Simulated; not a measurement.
# Which band structure is which?

KCl, KBr and KI in one structure type (Fm3̄m), each from a PBE calculation by the program. They differ in one element alone, Cl, Br and I, which stand in one column of the periodic table. Each panel has its zero at its own valence-band top.

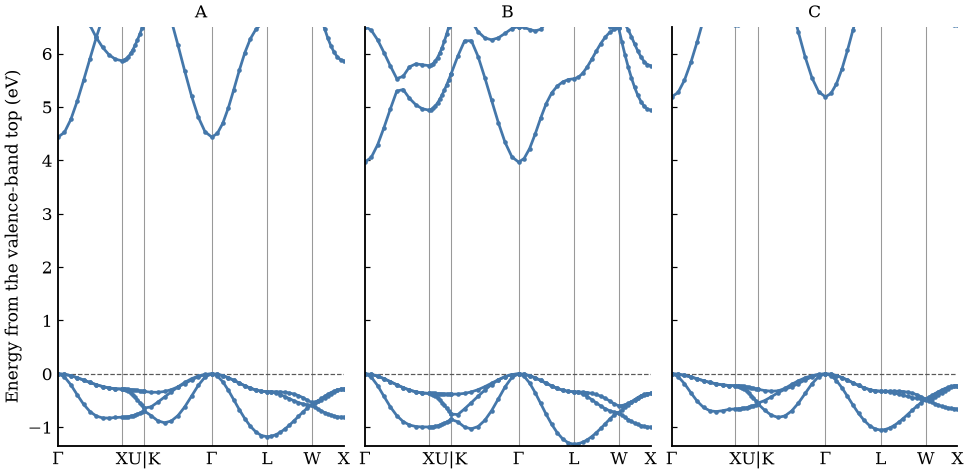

**Which panel shows which compound? The gap falls down the column in these runs.**

A is KBr, B is KI and C is KCl.

| compound | a (Å) | gap on the path (eV) | kind | valence top | conduction bottom |
| --- | --- | --- | --- | --- | --- |
| KCl | 6.29 | 5.19 | direct | Γ | Γ |
| KBr | 6.60 | 4.44 | direct | Γ | Γ |
| KI | 7.07 | 3.97 | direct | Γ | Γ |

All three gaps are direct on this path. Spin–orbit coupling is left out, which matters most for the heaviest of them.

Measured cost of the runs behind these results (SCF and bands, PBE, 2 atoms, k-mesh 6×6×6, cutoff 420 eV), all on 1 × NVIDIA H100 80GB HBM3 (shared by up to 6 runs) with 3 threads of AMD EPYC 7R13 (Zen 3), shared host:

| formula | wall time |
| --- | --- |
| KCl | 7.4 s |
| KBr | 9.3 s |
| KI | 8 s |
